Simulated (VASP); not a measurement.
# A VASP study of ZrO2 (rev-vdW-DF2): structure first, properties next, part 4 of 4

Wanted: the relaxed cell of ZrO2 and its properties. The start is a cell from a database of measured crystal structures.

VASP 6.6.1; rev-vdW-DF2; plane waves and PAW (Zr_sv, O).

So far. Step 13 (Volume scan with rev-vdW-DF2 (run 7)): The pressure falls from -8.91 to -12.72 GPa. The parabola predicted -12.59 GPa, +0.14 GPa off.

### 14. Comparing the runs

Times are for 2 MPI ranks of Intel Xeon Platinum 8488C (Sapphire Rapids), shared host. Results by setting:

```
no.  volume scale  energy above the lowest point (meV/atom)  pressure (GPa)  gap on the k-mesh (eV)  time  memory (GiB)
  1          0.94                                     34.72           17.23                   3.595  46 s          0.62
  2          0.96                                     15.05           10.85                   3.536  51 s          0.62
  3          0.98                                      3.75           5.111                   3.477  53 s          0.63
  4             1                                         0        -0.06474                   3.419  54 s          0.63
  5          1.02                                      2.97          -4.716                   3.361  51 s          0.63
  6          1.04                                      12.1          -8.913                   3.304  41 s          0.63
  7          1.06                                     26.71          -12.72                   3.247  49 s          0.63
```

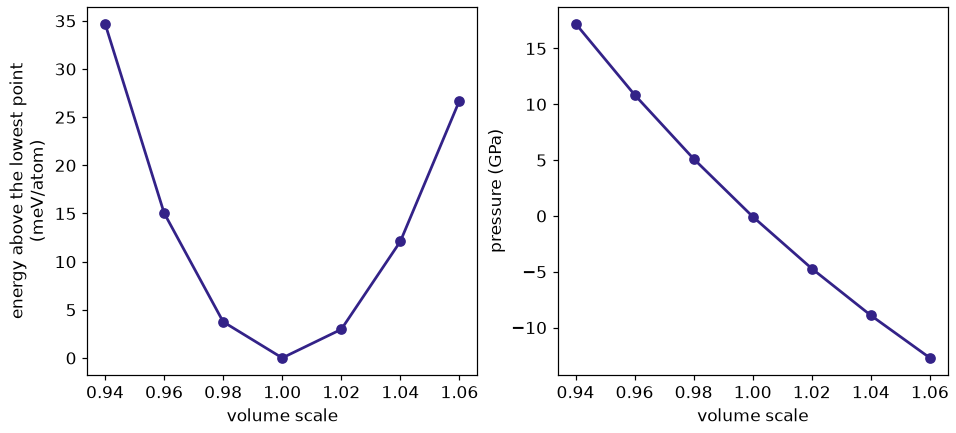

The series as plots.

### 15. Fit for rev-vdW-DF2

This step: Birch-Murnaghan fit, rev-vdW-DF2; plane waves and PAW (VASP 6.6.1).

No new run; the numbers come from the runs before.

This step gave:

* pressure derivative of the bulk modulus: 4.228
* r.m.s. error of the fit: 8.45e-6 eV/atom
* minimum inside the sampled range: yes
* bulk modulus: 245.0 GPa
* equilibrium volume of the fit: 11.04 Å³/atom

Energy above the fitted minimum against volume:

```
volume (Å³/atom)  energy above the fitted minimum (eV/atom)
          10.372                                     0.0347
          10.593                                     0.0151
          10.813                                    0.00377
          11.034                                     2.3e-5
          11.255                                    0.00300
          11.475                                     0.0121
          11.696                                     0.0267
```

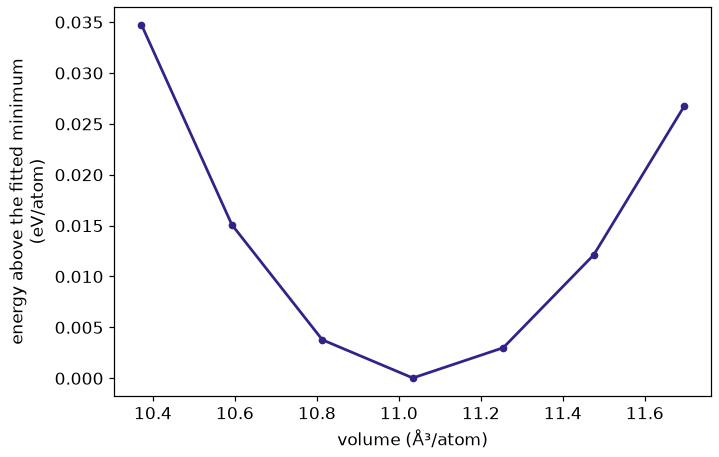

Energy above the fitted minimum, plotted against volume.

The fitted volume lies +0.08 % from the relaxed one.

### 16. Field gradients at the nuclei (rev-vdW-DF2)

This step: rev-vdW-DF2; plane waves and PAW (Zr_sv, O) (VASP 6.6.1).

Field gradients probe how far the charge around each nucleus departs from cubic symmetry; LASPH keeps the non-spherical terms inside the spheres.

Contents of INCAR:

```
SYSTEM = ZrO2
PREC = Accurate
ENCUT = 520
EDIFF = 1E-07
NELM = 100
ISMEAR = 0
SIGMA = 0.05
LREAL = .FALSE.
ALGO = Normal
GGA = MK
AGGAC = 0
LUSE_VDW = .TRUE.
PARAM1 = 0.1234
PARAM2 = 0.711357
ZAB_VDW = -1.8867
LASPH = .TRUE.
NBANDS = 18
LORBIT = 11
LWAVE = .FALSE.
LCHARG = .FALSE.
KPAR = 2
LEFG = .TRUE.
```

Contents of POSCAR:

```
ZrO2
1.0
    0.0000000000      2.5484470487      2.5484470487
    2.5484470487      0.0000000000      2.5484470487
    2.5484470487      2.5484470487      0.0000000000
Zr O
1 2
Direct
    0.0000000000      0.0000000000      0.0000000000
    0.2500000000      0.2500000000      0.2500000000
    0.7500000000      0.7500000000      0.7500000000
```

Contents of KPOINTS:

```
Automatic mesh
0
Gamma
7 7 7
0 0 0
```

Potentials, in the order of the species: Zr_sv and O (PBE family, release 64).

Command:

```console
> mpirun -np 2 vasp_std
```

The program printed:

```text
[... set-up lines as in an earlier step ...]
 entering main loop
       N       E                     dE             d eps       ncg     rms          rms(c)
[... 12 cycles as in an earlier step ...]
DAV:  13    -0.239399917134E+02   -0.60326E-06   -0.46059E-06   880   0.195E-02    0.418E-03
DAV:  14    -0.239399917458E+02   -0.32408E-07   -0.68016E-07   862   0.618E-03
ion   1
     0.0000000     0.0000000     0.0000000    -0.0000000     0.0000000    -0.0000000
     0.0000523     0.0000000     0.0000000    -0.0000000     0.0000000    -0.0000000
     0.0000720     0.0000000     0.0000000    -0.0000000     0.0000000    -0.0000000
     0.0000992     0.0000000     0.0000000    -0.0000000     0.0000000    -0.0000000
     0.0001366     0.0000000     0.0000000    -0.0000000     0.0000000    -0.0000000

     0.0000000     0.0000000     0.0000000     0.0000000     0.0000000    -0.0000000
     0.0000523     0.0000000     0.0000000     0.0000000     0.0000000    -0.0000000
     0.0000720     0.0000000     0.0000000     0.0000000     0.0000000    -0.0000000
     0.0000992     0.0000000     0.0000000     0.0000000     0.0000000    -0.0000000
     0.0001366     0.0000000     0.0000000     0.0000000     0.0000000    -0.0000000

ion   2
     0.0000000     0.0000000    -0.0000000    -0.0000000    -0.0000000    -0.0000000
     0.0000293     0.0000000    -0.0000000    -0.0000000    -0.0000000    -0.0000000
     0.0000403     0.0000000    -0.0000000    -0.0000000    -0.0000000    -0.0000000
     0.0000555     0.0000000    -0.0000000    -0.0000000    -0.0000000    -0.0000000
     0.0000765     0.0000000    -0.0000000    -0.0000000    -0.0000000    -0.0000000

     0.0000000     0.0000000    -0.0000000    -0.0000000    -0.0000000    -0.0000000
     0.0000293     0.0000000    -0.0000000    -0.0000000    -0.0000000    -0.0000000
     0.0000403     0.0000000    -0.0000000    -0.0000000    -0.0000000    -0.0000000
     0.0000555     0.0000000    -0.0000000    -0.0000000    -0.0000000    -0.0000000
     0.0000765     0.0000000    -0.0000000    -0.0000000    -0.0000000    -0.0000000

ion   3
     0.0000000     0.0000000    -0.0000000     0.0000000    -0.0000000    -0.0000000
     0.0000293     0.0000000    -0.0000000     0.0000000    -0.0000000    -0.0000000
     0.0000403     0.0000000    -0.0000000     0.0000000    -0.0000000    -0.0000000
     0.0000555     0.0000000    -0.0000000     0.0000000    -0.0000000    -0.0000000
     0.0000765     0.0000000    -0.0000000     0.0000000    -0.0000000    -0.0000000

     0.0000000     0.0000000    -0.0000000     0.0000000    -0.0000000    -0.0000000
     0.0000293     0.0000000    -0.0000000     0.0000000    -0.0000000    -0.0000000
     0.0000403     0.0000000    -0.0000000     0.0000000    -0.0000000    -0.0000000
     0.0000555     0.0000000    -0.0000000     0.0000000    -0.0000000    -0.0000000
     0.0000765     0.0000000    -0.0000000     0.0000000    -0.0000000    -0.0000000

   1 F= -.23939992E+02 E0= -.23939992E+02  d E =-.535799E-25
```

Run time: 52 s. Hardware: 2 MPI ranks of Intel Xeon Platinum 8488C (Sapphire Rapids), shared host; peak memory 0.63 GiB.

From OUTCAR (step 16):

```text
   NELECT =      24.0000    total number of electrons

 E-fermi :   7.3095

 k-point     1 :       0.0000    0.0000    0.0000
  band No.  band energies     occupation
    ...
      8       1.8472      2.00000
      9       1.8472      2.00000
     10       6.5033      2.00000
     11       6.5033      2.00000
     12       6.5033      2.00000
     13      10.3697      0.00000
     14      10.3697      0.00000
     15      13.5120      0.00000
     16      16.3625      0.00000
     17      16.3625      0.00000
    ...

Total vdW correction in eV:      3.6163218

  Total       -0.0156305     -0.0156305     -0.0156305      0.0000000      0.0000000     -0.0000000
  in kB       -0.7565304     -0.7565304     -0.7565304      0.0000000      0.0000000     -0.0000000
  external PRESSURE =      -0.7565304 kB  Pullay stress =       0.0000000 kB

 POSITION                                       TOTAL-FORCE (eV/Angst)
 -----------------------------------------------------------------------------------
      0.00000      0.00000      0.00000         0.000000      0.000000      0.000000
      1.27422      1.27422      1.27422        -0.000000      0.000000      0.000000
      3.82267      3.82267      3.82267         0.000000     -0.000000     -0.000000
 -----------------------------------------------------------------------------------
    total drift:                                0.000000      0.000000      0.000000

  FREE ENERGIE OF THE ION-ELECTRON SYSTEM (eV)
  ---------------------------------------------------
  free  energy   TOTEN  =       -23.9399917458 eV

  energy  without entropy=      -23.9399917458  energy(sigma->0) =      -23.93999175

Total vdW correction in eV:      3.6163382

 Electric field gradients after diagonalization (V/A^2)
 (convention: |V_zz| > |V_xx| > |V_yy|)
----------------------------------------------------------------------
 ion       V_xx      V_yy      V_zz     asymmetry (V_yy - V_xx)/ V_zz
----------------------------------------------------------------------
   1       0.000     0.000    -0.000       0.000
   2       0.001     0.001    -0.003       0.000
   3       0.001     0.001    -0.003       0.000
----------------------------------------------------------------------

[... 9 parts as in an earlier step ...]

[... 8 further parts left out ...]
```

This step gave:

```
free energy (TOTEN)            : -23.94 eV
Fermi energy                   : 7.309 eV
pressure                       : -0.07565 GPa
gap on the k-mesh              : 3.418 eV
least direct gap on the k-mesh : 3.866 eV
```

Electric field gradients, by row:

```
atom  Vxx (V/Å²)  Vyy (V/Å²)  Vzz (V/Å²)  asymmetry
 Zr1           0           0           0          -
  O2       0.001       0.001      -0.003          -
  O3       0.001       0.001      -0.003          -
```

All gradients vanish within the noise.

The run ends at a pressure of -0.08 GPa.

### 17. A single point (rev-vdW-DF2), changed input

A single point gives energy, forces and stress at these settings. Some settings are moved from the usual, to see what they do.

Edit INCAR of step 16 so:

```diff
@@ -3,3 +3,3 @@
 ENCUT = 520
-EDIFF = 1E-07
+EDIFF = 1E-06
 NELM = 100
@@ -21,2 +21,4 @@
 KPAR = 2
-LEFG = .TRUE.
+ISIF = 2
+BMIX = 3
+ADDGRID = .TRUE.
```

POSCAR is that of step 16.

KPOINTS is that of step 16.

Command:

```console
> mpirun -np 2 vasp_std
```

The program printed:

```text
[... set-up lines as in an earlier step ...]
 entering main loop
       N       E                     dE             d eps       ncg     rms          rms(c)
DAV:   1     0.190524398063E+03    0.19052E+03   -0.14286E+04   720   0.136E+03
DAV:   2    -0.210636063332E+02   -0.21159E+03   -0.20536E+03   868   0.361E+02
DAV:   3    -0.301061033152E+02   -0.90425E+01   -0.90090E+01  1064   0.704E+01
DAV:   4    -0.303819310774E+02   -0.27583E+00   -0.27564E+00   934   0.958E+00
DAV:   5    -0.303857924508E+02   -0.38614E-02   -0.38612E-02   932   0.116E+00    0.241E+01
DAV:   6    -0.255463803158E+02    0.48394E+01   -0.76580E+00   746   0.214E+01    0.131E+01
DAV:   7    -0.240817330322E+02    0.14646E+01   -0.46984E+00   822   0.159E+01    0.402E+00
DAV:   8    -0.239422132169E+02    0.13952E+00   -0.11037E+00   966   0.776E+00    0.184E+00
DAV:   9    -0.240122988734E+02   -0.70086E-01   -0.10733E-01   766   0.255E+00    0.227E+00
DAV:  10    -0.239401197349E+02    0.72179E-01   -0.66925E-01   946   0.607E+00    0.653E-01
DAV:  11    -0.239419527980E+02   -0.18331E-02   -0.34444E-02   932   0.130E+00    0.763E-01
DAV:  12    -0.239421586591E+02   -0.20586E-03   -0.35999E-04   914   0.110E-01    0.806E-01
DAV:  13    -0.239455419715E+02   -0.33833E-02   -0.67941E-02   924   0.201E+00    0.159E+00
DAV:  14    -0.239405758067E+02    0.49662E-02   -0.11394E-02   806   0.983E-01    0.970E-01
DAV:  15    -0.239404688712E+02    0.10694E-03   -0.64912E-04  1008   0.210E-01    0.742E-01
DAV:  16    -0.239399456274E+02    0.52324E-03   -0.24908E-03   762   0.502E-01    0.130E-01
DAV:  17    -0.239399768221E+02   -0.31195E-04   -0.55475E-04   970   0.180E-01    0.145E-01
DAV:  18    -0.239399925306E+02   -0.15709E-04   -0.26970E-04   774   0.138E-01    0.257E-02
DAV:  19    -0.239399987160E+02   -0.61854E-05   -0.93623E-06  1008   0.245E-02    0.166E-02
DAV:  20    -0.239399995640E+02   -0.84795E-06   -0.14405E-06   618   0.106E-02
   1 F= -.23940000E+02 E0= -.23940000E+02  d E =-.727918E-25
```

The job ended after 85 s (2 MPI ranks; peak memory 0.71 GiB; 2.8 min of CPU time).

From OUTCAR (step 17):

```text
   NELECT =      24.0000    total number of electrons

 E-fermi :   7.3093

 k-point     1 :       0.0000    0.0000    0.0000
  band No.  band energies     occupation
    ...
      8       1.8477      2.00000
      9       1.8477      2.00000
     10       6.5041      2.00000
     11       6.5041      2.00000
     12       6.5041      2.00000
     13      10.3695      0.00000
     14      10.3695      0.00000
     15      13.5119      0.00000
     16      16.3625      0.00000
     17      16.3625      0.00000
    ...

Total vdW correction in eV:      3.6162159

  Total       -0.0256359     -0.0256359     -0.0256359      0.0000000      0.0000000     -0.0000000
  in kB       -1.2407997     -1.2407997     -1.2407997      0.0000000      0.0000000     -0.0000000
  external PRESSURE =      -1.2407997 kB  Pullay stress =       0.0000000 kB

 POSITION                                       TOTAL-FORCE (eV/Angst)
 -----------------------------------------------------------------------------------
      0.00000      0.00000      0.00000         0.000000      0.000000     -0.000000
      1.27422      1.27422      1.27422        -0.000000      0.000000      0.000000
      3.82267      3.82267      3.82267         0.000000     -0.000000     -0.000000
 -----------------------------------------------------------------------------------
    total drift:                                0.000000      0.000000      0.000000

  FREE ENERGIE OF THE ION-ELECTRON SYSTEM (eV)
  ---------------------------------------------------
  free  energy   TOTEN  =       -23.9399995640 eV

  energy  without entropy=      -23.9399995640  energy(sigma->0) =      -23.93999956

Total vdW correction in eV:      3.6163471

[... 8 parts as in an earlier step ...]

[... 9 further parts left out ...]
```

BMIX acts on the way to self-consistency or on speed; a fully converged result doesn't depend on them, though slow mixing can meet EDIFF with the stress still off.

Numbers from this step:

```yaml
scf_cycles: 20
pressure: -0.1241 GPa
gap_on_the_k_mesh: 3.417 eV
least_direct_gap_on_the_k_mesh: 3.865 eV
```

Against the sound run “volume scan with rev-vdW-DF2”, the energy at zero smearing moves by -0.0 meV an atom, the pressure by -0.06 GPa and the gap by -0.00 eV.

### 18. Results

```json
{"relaxed volume": "11.03 Å³/atom", "relaxed conventional cell a, b, c": "5.097, 5.097, 5.097 Å", "space group after relaxing, within 0.02 Å": "Fm-3m (No. 225)", "band gap": "3.33 eV, indirect (least direct gap of that run 3.74 eV)", "gap among the points of the DOS mesh alone, an upper bound": "3.33 eV", "bulk modulus from the fit": "245 GPa", "volume from the fit": "11.0 Å³/atom", "largest field gradient Vzz": "zero within the noise on all sites"}
```

What this shows: With rev-vdW-DF2, ZrO2 relaxes to 11.03 Å³/atom in space group Fm-3m (held by the symmetry of the run), has an indirect gap of 3.33 eV and has a bulk modulus of 245 GPa. Against the listed cell the volume lies -2.7 %. Band structure (rev-vdW-DF2): The path shows an indirect gap of 3.33 eV (valence top at X, conduction bottom at Γ). The least direct gap is 3.74 eV. Semilocal functionals usually underestimate gaps. Spin-orbit coupling is left out; it would split some degenerate bands. No search among competing phases was made, and a listed structure need not be the one stable at ambient conditions. All values are for a static lattice at zero temperature.

[Lines on the potential files, build, host, timing and source positions are cut from VASP's logs without a mark.]

[Logs are printed without paths, hosts, clocks, repeated set-up lines and the standing remarks that a program may print on its own settings, such as how far it seeks lower states.]

[Hosts, paths, dates, database ids (printed as entryN), source tags and the programs' standing remarks are cut or masked in the printed files.]

[A measured line is paired with the nearest computed mode of its activity, which favours agreement.]

[In band tables of VASP the shares of atoms and orbitals are scaled to a sum of 1 inside the atoms' spheres.]
